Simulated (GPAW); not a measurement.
# MgAg2S2 (model structure): what the settings do to the optical spectrum

How far do the settings move the optical read-outs of MgAg2S2 (model structure)? The structure is a model built here, which may or may not match a known phase. It was built so: All Ca replaced by Mg and Cu replaced by Ag in the P-3m1 structure of CaCu2S2. The cell given below was relaxed beforehand with the unnamed code.

Calculated with GPAW 26.7.0; DFT, LDA, plane-wave PAW (GPAW data sets), scalar-relativistic, RPA, optical limit.

### 1. The structure

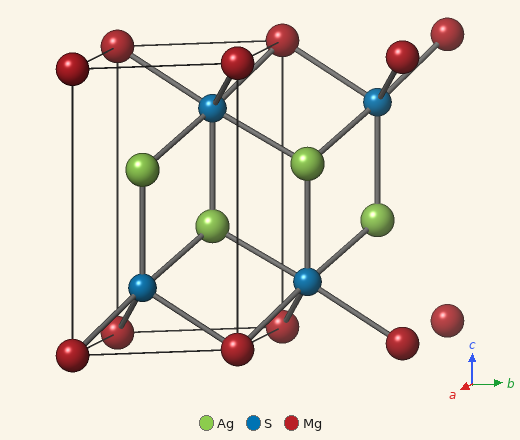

Start, viewed slightly off an axis; silver green, sulfur blue, magnesium red. 1×2×1 cells are drawn. Bonds to atoms that aren't drawn are left out. Some periodic images of atoms are drawn too.

As a file:

```cif
data_structure
_symmetry_space_group_name_H-M 'P 1'
_symmetry_Int_Tables_number 1
_cell_length_a 3.9133
_cell_length_b 3.9133
_cell_length_c 6.6326
_cell_angle_alpha 90.000
_cell_angle_beta 90.000
_cell_angle_gamma 120.000
_cell_volume 87.96
loop_
_atom_site_label
_atom_site_type_symbol
_atom_site_fract_x
_atom_site_fract_y
_atom_site_fract_z
_atom_site_occupancy
Ag1 Ag 0.66667 0.33333 0.61511 1
Ag2 Ag 0.33333 0.66667 0.38489 1
S3 S 0.66667 0.33333 0.20323 1
S4 S 0.33333 0.66667 0.79677 1
Mg5 Mg 0.00000 0.00000 0.00000 1
```

### 2. Bands for the response

At the fixed density, many empty bands are solved on the mesh of the response, since the spectrum sums over them.

This step: DFT, LDA, plane-wave PAW (GPAW data sets), scalar-relativistic, bands at fixed density (GPAW 26.7.0).

Contents of nscf.py:

```python
from ase.dft.bandgap import bandgap
from gpaw import GPAW, FermiDirac

calc = GPAW('gs.gpw').fixed_density(kpts={'size': (12, 12, 6), 'gamma': True}, nbands=58, convergence={'bands': 52},
                                    occupations=FermiDirac(0.05), txt='nscf.txt')
print('gap (eV)', bandgap(calc, output=None)[0])
print('direct gap (eV)', bandgap(calc, direct=True, output=None)[0])
calc.write('full.gpw', mode='all')
```

Command:

```
$ OMP_NUM_THREADS=1 python nscf.py
```

Numbers of over 12 decimals in the logs are rounded to 6 here.

Log:

```text
Diagonalizing LCAO Hamiltonian
Converting LCAO to pw mode
convergence criteria:
- Maximum integral of absolute [eigenst]ate change: 4e-08 eV^2 / valence electron
maximum number of iterations: 150

SCF iterations
|iter     |      energy | eigst |  dens |
|iter:   1||             | +2.54 |       |
|iter:   2||             | +1.45 |       |
|iter:   3||             | +0.34 |       |
[...]
|iter:  10||             | -5.96 |       |
|iter:  11||             | -6.77 |       |
|iter:  12||             | -7.49c|       |
SCF steps: 12
  __  _  _
 | _ |_)|_||  |
 |__||  | ||/\| - 26.7.0

Versions:
  Python: 3.12.14
  ASE:    3.29.0
  Numpy:  2.5.5
  Scipy:  1.18.1
  Libxc:  7.0.0

Input parameters:
  mode=PW(ecut=400.0),
  convergence={'bands': 52},
  gpts=array([20, 20, 32]),
  kpts=MonkhorstPack(size=(12, 12, 6), gamma=True),
  maxiter=150,
  nbands=58,
  occupations=Occupations(name='fermi-dirac', width=0.05, fixmagmom=False),
  parallel={},
  xc=XC(name='LDA')

--- standard output ---
gap (eV) 0.123018
direct gap (eV) 0.413267
```

It took 7.2 min on 1 thread of Arm Neoverse V1, shared host; peak memory 0.66 GiB.

### 3. Dielectric function, RPA

Local fields let the induced charge screen the field inside the cell, which as a rule lowers ε, most along directions where the density is uneven.

This step: DFT, LDA, plane-wave PAW (GPAW data sets), scalar-relativistic, RPA, optical limit (GPAW 26.7.0).

Contents of df.py:

```python
from gpaw.response.df import DielectricFunction

df = DielectricFunction('full.gpw', frequencies={'type': 'nonlinear', 'domega0': 0.03, 'omega2': 8},
                        ecut=80,
                        eta=0.05,
                        nbands=52,
                        rate=0.05,
                        txt='df.txt')
for direction in ['x', 'z']:
    df.get_dielectric_function(xc='RPA', direction=direction, filename=f'df_{direction}.csv')
```

Command:

```
$ OMP_NUM_THREADS=1 python df.py
```

Log:

```text
Using integrator: PointIntegrator
NonLinearFrequencyDescriptor(from 0.000 to 96.040 eV, 537 points)
Nonperiodic BCs:  [False False False]
Using integrator: PointIntegrator
NonLinearFrequencyDescriptor(from 0.000 to 96.040 eV, 537 points)
Nonperiodic BCs:  [False False False]
Using integrator: PointIntegrator

Calculating chi0 body with:
    Ground state adapter containing:
    Number of spins: 1
    Number of kpoints: 864
    Number of irreducible kpoints: 242
    Number of completely occupied states: 25
    Number of partially occupied states: 29

[...]
Integral kind: spectral function wings

Calculating drude chi0 with:
    Number of frequency points:537
    Plasma frequency decay rate: 0.05 eV

    Ground state adapter containing:
    Number of spins: 1
    Number of kpoints: 864
    Number of irreducible kpoints: 242
    Number of completely occupied states: 25
    Number of partially occupied states: 29

Symmetries of q_c:
    Direct symmetries (Uq -> q): 4
    Indirect symmetries (TUq -> q): 0
In total 4 allowed symmetries.

242 groups of equivalent kpoints. 71.990741% reduction.

Integral kind: intraband
Plasma frequency:
[[0.18-0.j 0.  +0.j 0.  +0.j]
 [0.  +0.j 0.18+0.j 0.  -0.j]
 [0.  +0.j 0.  -0.j 0.11+0.j]]
```

It took 1.8 min on 1 thread; peak memory 0.77 GiB.

The Im ε has structure finer than the step of the table below, so its rows give means over 1 eV, whole bins alone (the curve runs from 0.305 to 17.8 eV). Peaks (eV: height): E ∥ x 0.4: 3.97, 2.4: 4.68, 2.9: 5.19, 3.9: 6.47, 4.8: 10.6, 5.2: 9.74, 6.3: 8.92; E ∥ z 0.7: 20.0, 1.0: 8.14, 1.7: 8.14, 3.4: 12.7, 3.8: 10.5, 4.2: 10.0, 6.7: 9.80.

Sum at mesh points, not converged in k. The Im ε by photon energy; means over each step:

| photon energy (eV) | E ∥ x | E ∥ z |
| --- | --- | --- |
| 1 | 1.65 | 5.97 |
| 2 | 2.52 | 3.72 |
| 3 | 4.24 | 6.77 |
| 4 | 5.62 | 8.69 |
| 5 | 8.93 | 5.39 |
| 6 | 7.56 | 6.13 |
| 7 | 6.51 | 8.12 |
| 8 | 5.20 | 5.28 |
| 9 | 3.75 | 4.00 |
| 10 | 2.58 | 2.61 |
| 11 | 2.08 | 1.73 |
| 12 | 1.67 | 1.44 |
| 13 | 1.22 | 1.17 |
| 14 | 1.01 | 1.00 |
| 15 | 0.834 | 0.797 |
| 16 | 0.733 | 0.749 |
| 17 | 0.676 | 0.720 |

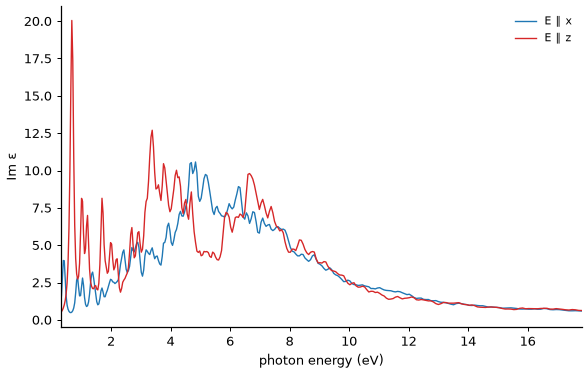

Im ε against photon energy.

### 4. ALDA kernel

ALDA on top of RPA lets exchange and correlation respond too.

This step: DFT, LDA, plane-wave PAW (GPAW data sets), scalar-relativistic, linear-response TDDFT with the ALDA kernel, optical limit (GPAW 26.7.0).

Edit df.py of step 3 so:

```diff
@@ -8,3 +8,3 @@
                         txt='df.txt')
-for direction in ['x', 'z']:
-    df.get_dielectric_function(xc='RPA', direction=direction, filename=f'df_{direction}.csv')
+for direction in ['x']:
+    df.get_dielectric_function(xc='ALDA', direction=direction, filename=f'df_{direction}.csv')
```

Command:

```
$ OMP_NUM_THREADS=1 python df.py
```

Log:

```text
Using integrator: PointIntegrator
NonLinearFrequencyDescriptor(from 0.000 to 96.040 eV, 537 points)
Nonperiodic BCs:  [False False False]
Using integrator: PointIntegrator
NonLinearFrequencyDescriptor(from 0.000 to 96.040 eV, 537 points)
Nonperiodic BCs:  [False False False]
Using integrator: PointIntegrator

Calculating chi0 body with:
    Ground state adapter containing:
    Number of spins: 1
    Number of kpoints: 864
    Number of irreducible kpoints: 242
    Number of completely occupied states: 25
    Number of partially occupied states: 29

[...]
Integral kind: spectral function wings

Calculating drude chi0 with:
    Number of frequency points:537
    Plasma frequency decay rate: 0.05 eV

    Ground state adapter containing:
    Number of spins: 1
    Number of kpoints: 864
    Number of irreducible kpoints: 242
    Number of completely occupied states: 25
    Number of partially occupied states: 29

Symmetries of q_c:
    Direct symmetries (Uq -> q): 4
    Indirect symmetries (TUq -> q): 0
In total 4 allowed symmetries.

242 groups of equivalent kpoints. 71.990741% reduction.

Integral kind: intraband
Plasma frequency:
[[0.18-0.j 0.  +0.j 0.  +0.j]
 [0.  +0.j 0.18+0.j 0.  -0.j]
 [0.  +0.j 0.  -0.j 0.11+0.j]]
```

Elapsed: 2.1 min, on 1 thread; peak memory 1.6 GiB.

The Im ε has structure finer than the step of the table below, so its rows give means over 1 eV, whole bins alone (the curve runs from 0.305 to 17.8 eV). Peaks (eV: height): base run 0.4: 3.97, 2.4: 4.68, 2.9: 5.19, 3.9: 6.47, 4.8: 10.6, 5.2: 9.74, 6.3: 8.92; ALDA kernel 0.4: 4.03, 2.4: 5.04, 2.9: 5.51, 3.9: 6.81, 4.7: 11.3, 5.2: 10.1, 6.3: 9.33.

The runs together. The Im ε by photon energy; means over each step:

| photon energy (eV) | base run | ALDA kernel |
| --- | --- | --- |
| 1 | 1.65 | 1.72 |
| 2 | 2.52 | 2.70 |
| 3 | 4.24 | 4.51 |
| 4 | 5.62 | 5.98 |
| 5 | 8.93 | 9.35 |
| 6 | 7.56 | 7.87 |
| 7 | 6.51 | 6.83 |
| 8 | 5.20 | 5.29 |
| 9 | 3.75 | 3.76 |
| 10 | 2.58 | 2.55 |
| 11 | 2.08 | 2.05 |
| 12 | 1.67 | 1.65 |
| 13 | 1.22 | 1.20 |
| 14 | 1.01 | 0.996 |
| 15 | 0.834 | 0.828 |
| 16 | 0.733 | 0.735 |
| 17 | 0.676 | 0.683 |

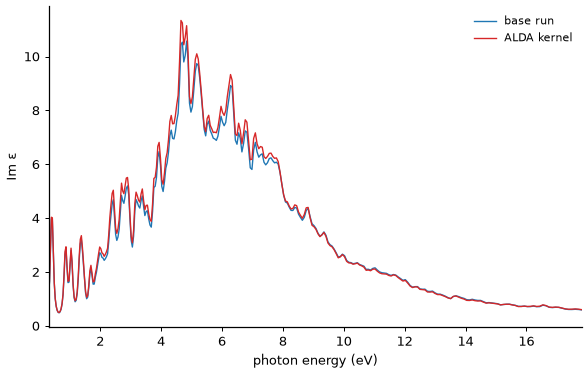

Im ε against photon energy.

### 5. Carrier damping, 0.4 eV

The carriers' scattering rate is a typed number in the Drude term.

This step: DFT, LDA, plane-wave PAW (GPAW data sets), scalar-relativistic, RPA, optical limit (GPAW 26.7.0).

Contents of df.py:

```python
from gpaw.response.df import DielectricFunction

df = DielectricFunction('full.gpw', frequencies={'type': 'nonlinear', 'domega0': 0.03, 'omega2': 8},
                        ecut=80,
                        eta=0.05,
                        nbands=52,
                        rate=0.4,
                        txt='df.txt')
for direction in ['x']:
    df.get_dielectric_function(xc='RPA', direction=direction, filename=f'df_{direction}.csv')
```

Command:

```
$ OMP_NUM_THREADS=1 python df.py
```

Log:

```text
Using integrator: PointIntegrator
NonLinearFrequencyDescriptor(from 0.000 to 96.040 eV, 537 points)
Nonperiodic BCs:  [False False False]
Using integrator: PointIntegrator
NonLinearFrequencyDescriptor(from 0.000 to 96.040 eV, 537 points)
Nonperiodic BCs:  [False False False]
Using integrator: PointIntegrator

Calculating chi0 body with:
    Ground state adapter containing:
    Number of spins: 1
    Number of kpoints: 864
    Number of irreducible kpoints: 242
    Number of completely occupied states: 25
    Number of partially occupied states: 29

[...]
Integral kind: spectral function wings

Calculating drude chi0 with:
    Number of frequency points:537
    Plasma frequency decay rate: 0.4 eV

    Ground state adapter containing:
    Number of spins: 1
    Number of kpoints: 864
    Number of irreducible kpoints: 242
    Number of completely occupied states: 25
    Number of partially occupied states: 29

Symmetries of q_c:
    Direct symmetries (Uq -> q): 4
    Indirect symmetries (TUq -> q): 0
In total 4 allowed symmetries.

242 groups of equivalent kpoints. 71.990741% reduction.

Integral kind: intraband
Plasma frequency:
[[0.18-0.j 0.  +0.j 0.  +0.j]
 [0.  +0.j 0.18+0.j 0.  -0.j]
 [0.  +0.j 0.  -0.j 0.11+0.j]]
```

Wall time 1.8 min (1 thread); peak memory 0.77 GiB.

The runs together. The Im ε by photon energy; read off at these points:

| photon energy (eV) | base run | carrier damping, 0.4 eV |
| --- | --- | --- |
| 1.0 | 2.04 | - |
| 2.0 | 2.70 | 2.70 |
| 3.0 | 3.54 | 3.54 |
| 4.0 | 5.61 | 5.61 |
| 4.8 | 10.1 | 10.1 |
| 5.0 | 8.01 | 8.01 |
| 5.2 | 9.70 | 9.70 |
| 6.0 | 7.65 | 7.65 |
| 6.3 | 8.90 | 8.90 |
| 7.0 | 6.00 | 6.00 |
| 8.0 | 5.04 | 5.04 |
| 9.0 | 3.75 | 3.75 |
| 10.0 | 2.63 | 2.63 |
| 11.0 | 2.15 | 2.15 |
| 12.0 | 1.71 | 1.71 |
| 13.0 | 1.22 | 1.22 |
| 14.0 | 0.993 | 0.993 |
| 15.0 | 0.830 | 0.830 |
| 16.0 | 0.721 | 0.721 |
| 17.0 | 0.689 | 0.689 |

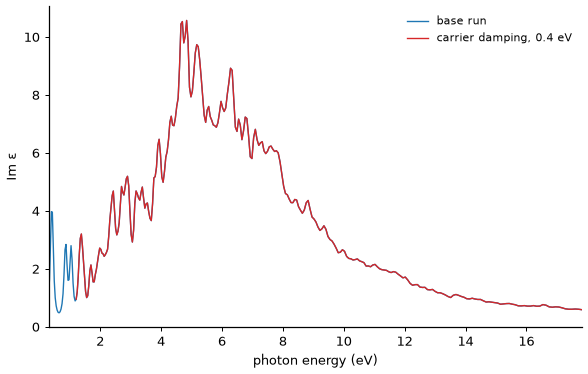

Im ε against photon energy.

### 6. Another setting tried

In this try the input is made faulty on purpose, to show what that does.

Edit df.py of step 5 so:

```diff
@@ -5,4 +5,4 @@
                         eta=0.05,
-                        nbands=52,
-                        rate=0.4,
+                        nbands=29,
+                        rate=0.05,
                         txt='df.txt')
```

Command:

```
$ OMP_NUM_THREADS=1 python df.py
```

Log:

```text
Using integrator: PointIntegrator
NonLinearFrequencyDescriptor(from 0.000 to 78.754 eV, 518 points)
Nonperiodic BCs:  [False False False]
Using integrator: PointIntegrator
NonLinearFrequencyDescriptor(from 0.000 to 78.754 eV, 518 points)
Nonperiodic BCs:  [False False False]
Using integrator: PointIntegrator

Calculating chi0 body with:
    Ground state adapter containing:
    Number of spins: 1
    Number of kpoints: 864
    Number of irreducible kpoints: 242
    Number of completely occupied states: 25
    Number of partially occupied states: 29

    Linear response parametrization:
    q_c: [0.0, 0.0, 0.0]
    Number of frequency points: 518
    Planewave cutoff: 80.0
    Number of bands: 29
    Number of planewaves: 135
    Broadening (eta): 0.05

Integrating chi0 body.

Symmetries of q_c:
    Direct symmetries (Uq -> q): 4
    Indirect symmetries (TUq -> q): 0
In total 4 allowed symmetries.

242 groups of equivalent kpoints. 71.990741% reduction.

Integral kind: spectral function

Calculating chi0 optical extensions with:
    Ground state adapter containing:
    Number of spins: 1
    Number of kpoints: 864
    Number of irreducible kpoints: 242
    Number of completely occupied states: 25
    Number of partially occupied states: 29

    Linear response parametrization:
    Number of frequency points: 518
    Planewave cutoff: 80.0
    Number of bands: 29
    Number of planewaves: 135
    Broadening (eta): 0.05
Integrating chi0 head and wings.

Symmetries of q_c:
    Direct symmetries (Uq -> q): 4
    Indirect symmetries (TUq -> q): 0
In total 4 allowed symmetries.

242 groups of equivalent kpoints. 71.990741% reduction.

Integral kind: spectral function wings

Calculating drude chi0 with:
    Number of frequency points:518
    Plasma frequency decay rate: 0.05 eV

    Ground state adapter containing:
    Number of spins: 1
    Number of kpoints: 864
    Number of irreducible kpoints: 242
    Number of completely occupied states: 25
    Number of partially occupied states: 29

Symmetries of q_c:
    Direct symmetries (Uq -> q): 4
    Indirect symmetries (TUq -> q): 0
In total 4 allowed symmetries.

242 groups of equivalent kpoints. 71.990741% reduction.

Integral kind: intraband
Plasma frequency:
[[0.18-0.j 0.  +0.j 0.  +0.j]
 [0.  +0.j 0.18+0.j 0.  -0.j]
 [0.  +0.j 0.  -0.j 0.11+0.j]]
```

It took 43 s on 1 thread; peak memory 0.75 GiB.

The run finished. A setting was moved off its sound value on purpose, so it serves as a test and not as the result.

The fault put into the input: too few bands in the response.

The cure is to go back to the base run's input.

The Im ε has structure finer than the step of the table below, so its rows give means over 1 eV, whole bins alone (the curve runs from 0.305 to 17.8 eV). Peaks (eV: height): sound run 0.4: 3.97, 2.4: 4.68, 2.9: 5.19, 3.9: 6.47, 4.8: 10.6, 5.2: 9.74, 6.3: 8.92; this run 0.4: 3.90, 2.4: 4.72, 2.7: 4.75, 2.9: 5.06, 3.2: 3.87, 3.8: 3.25, 4.2: 3.46.

The runs together. Im ε against photon energy; means over each step:

| photon energy (eV) | sound run | this run |
| --- | --- | --- |
| 1 | 1.65 | 1.58 |
| 2 | 2.52 | 2.46 |
| 3 | 4.24 | 3.66 |
| 4 | 5.62 | 2.54 |
| 5 | 8.93 | 1.53 |
| 6 | 7.56 | 0.811 |
| 7 | 6.51 | 1.58 |
| 8 | 5.20 | 0.789 |
| 9 | 3.75 | 0.0892 |
| 10 | 2.58 | 0.0106 |
| 11 | 2.08 | 0.00580 |
| 12 | 1.67 | 0.00392 |
| 13 | 1.22 | 0.00276 |
| 14 | 1.01 | 0.00340 |
| 15 | 0.834 | 0.00596 |
| 16 | 0.733 | 0.00174 |
| 17 | 0.676 | 9.9e-4 |

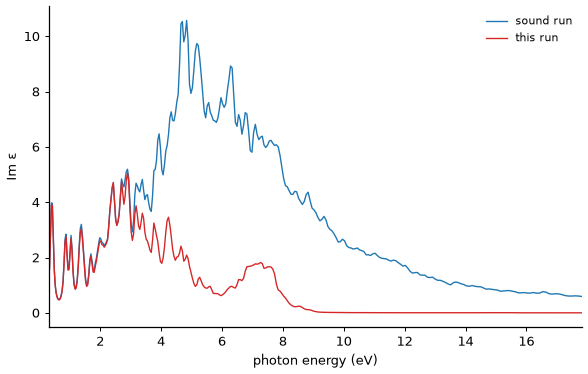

Im ε, plotted against photon energy.

### 7. Broadening, 0.5 eV

The broadening is typed; it stands in for lifetimes and for the finite mesh, and it sets peak heights.

Edit df.py of step 6 so:

```diff
@@ -4,4 +4,4 @@
                         ecut=80,
-                        eta=0.05,
-                        nbands=29,
+                        eta=0.5,
+                        nbands=52,
                         rate=0.05,
```

Command:

```
$ OMP_NUM_THREADS=1 python df.py
```

Log:

```text
Using integrator: PointIntegrator
NonLinearFrequencyDescriptor(from 0.000 to 96.040 eV, 537 points)
Nonperiodic BCs:  [False False False]
Using integrator: PointIntegrator
NonLinearFrequencyDescriptor(from 0.000 to 96.040 eV, 537 points)
Nonperiodic BCs:  [False False False]
Using integrator: PointIntegrator

Calculating chi0 body with:
    Ground state adapter containing:
    Number of spins: 1
    Number of kpoints: 864
    Number of irreducible kpoints: 242
    Number of completely occupied states: 25
    Number of partially occupied states: 29

[...]
Integral kind: spectral function wings

Calculating drude chi0 with:
    Number of frequency points:537
    Plasma frequency decay rate: 0.05 eV

    Ground state adapter containing:
    Number of spins: 1
    Number of kpoints: 864
    Number of irreducible kpoints: 242
    Number of completely occupied states: 25
    Number of partially occupied states: 29

Symmetries of q_c:
    Direct symmetries (Uq -> q): 4
    Indirect symmetries (TUq -> q): 0
In total 4 allowed symmetries.

242 groups of equivalent kpoints. 71.990741% reduction.

Integral kind: intraband
Plasma frequency:
[[0.18-0.j 0.  +0.j 0.  +0.j]
 [0.  +0.j 0.18+0.j 0.  -0.j]
 [0.  +0.j 0.  -0.j 0.11+0.j]]
```

It took 1.8 min on 1 thread; peak memory 0.77 GiB.

The Im ε has structure finer than the step of the table below, so its rows give means over 1 eV, whole bins alone (the curve runs from 0.305 to 17.8 eV). Peaks (eV: height): base run 0.4: 3.97, 2.4: 4.68, 2.9: 5.19, 3.9: 6.47, 4.8: 10.6, 5.2: 9.74, 6.3: 8.92; broadening, 0.5 eV 5.0: 7.25.

The runs together. Table of Im ε by photon energy; means over each step:

| photon energy (eV) | base run | broadening, 0.5 eV |
| --- | --- | --- |
| 1 | 1.65 | 1.45 |
| 2 | 2.52 | 2.55 |
| 3 | 4.24 | 3.92 |
| 4 | 5.62 | 5.44 |
| 5 | 8.93 | 7.09 |
| 6 | 7.56 | 6.74 |
| 7 | 6.51 | 5.98 |
| 8 | 5.20 | 4.84 |
| 9 | 3.75 | 3.66 |
| 10 | 2.58 | 2.71 |
| 11 | 2.08 | 2.14 |
| 12 | 1.67 | 1.71 |
| 13 | 1.22 | 1.33 |
| 14 | 1.01 | 1.08 |
| 15 | 0.834 | 0.907 |
| 16 | 0.733 | 0.792 |
| 17 | 0.676 | 0.711 |

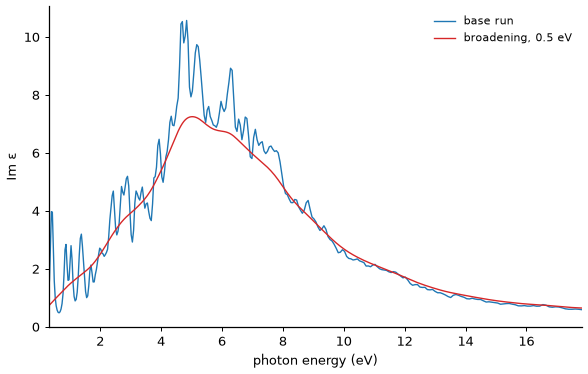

Im ε, plotted against photon energy.

### 8. What came out

In words: The carriers' damping of 0.05 eV is typed, not computed; it shapes the response at the lowest energies. The run has no spin polarisation; magnetic order or correlation, untested here, could change the spectrum. The curves end at 18 eV, about where the summed bands run out. The gap is so small that the smearing puts carriers across it; at a true gap they would be absent, and excitons are missing too. In this version of GPAW the matrix elements of the optical limit are incomplete, which can lower ε − 1 by up to a tenth where first-row anions or d states rule, and shift it by more in d metals. GPAW's carrier term has the form −ωp²/(ω + i·rate)², which damps like twice the rate and fails at low energy, so the curves leave the lowest energies out. In the base run the sum runs over mesh points 0.16 Å⁻¹ apart with no interpolation, so peaks are partly noise of the mesh, and the Drude plasma energy, a sum over the Fermi surface, isn't converged.

[Machine, clock and banner lines and Python warnings are left out of the logs.]

[Logs are printed without paths, hosts, clocks, repeated set-up lines and the standing remarks that a program may print on its own settings, such as how far it seeks lower states.]

[Hosts, paths, dates, database ids (printed as entryN), source tags and the programs' standing remarks are cut or masked in the printed files.]
